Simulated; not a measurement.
# MnRh: constrained or rigid moments?

MnRh (space group P4/mmm, No. 123), a = 2.779 Å and c = 3.560 Å. Both sets of couplings belong to the same antiferromagnetic state, computed with PBEsol (a plane-wave cutoff of 420 eV and 7 × 14 × 12 k-points for the magnetic cell of 4 atoms). One comes from small turns of the moments, whose directions were held while everything else could respond; the other from the magnetic force theorem: the moments turn rigidly by small angles and nothing else responds. Energies follow E = −Σ J(ij) e(i)·e(j) with each pair counted twice, so J > 0 favours parallel moments.

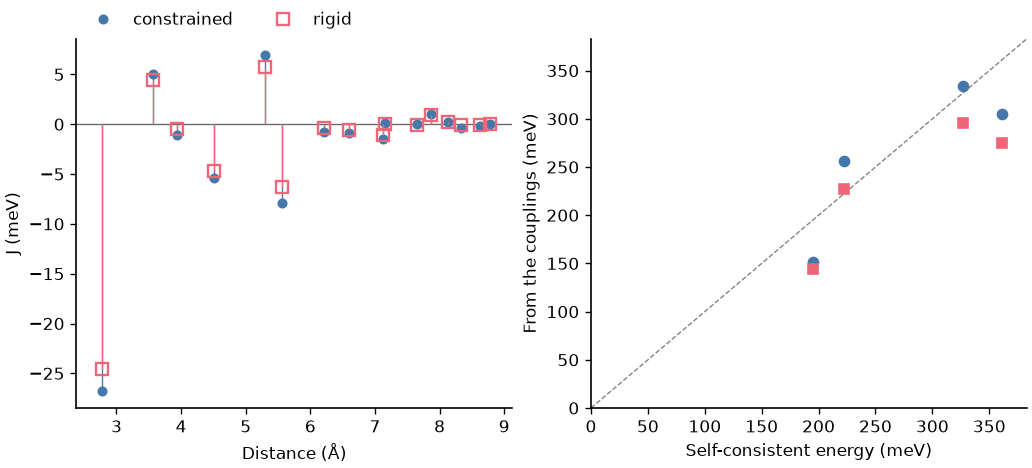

At 2.78 Å, where coupling is strongest, J is −26.8 meV with constrained and −24.6 meV with rigid moments. The second plot sets the energies of four other collinear orders, as the couplings predict them, against self-consistent runs (all per magnetic atom and from this state). The constrained set is off by 56.2 meV at most, the rigid one by 86.2 meV, so for these orders the constrained couplings come closer on the whole. Rigid moments are the cheaper approximation; they can miss the size of a coupling and at times its sign. This is the order of the calculation; it isn't set against experiment here.

Measured cost of the runs behind these results (PBEsol, spin-polarised, MnRh, cutoff 420 eV), all on 4 threads of Intel Xeon Platinum 8488C (Sapphire Rapids), shared host:

| run | atoms | k-mesh | runs | wall time |
| --- | --- | --- | --- | --- |
| SCF | 2 | 14×14×12 | 1 | 4.8 s |
| SCF | 4 | 14×11×11 | 1 | 12 s |
| SCF | 4 | 14×7×12 | 1 | 9.4 s |
| SCF | 4 | 14×14×6 | 1 | 5.7 s |
| SCF, exchange couplings and bands, from a saved state | 4 | 7×14×12 | 2 | 31 s to 7.2 min each |

Each time is that of one step. Some steps read the files of earlier runs, which need not all be listed here.
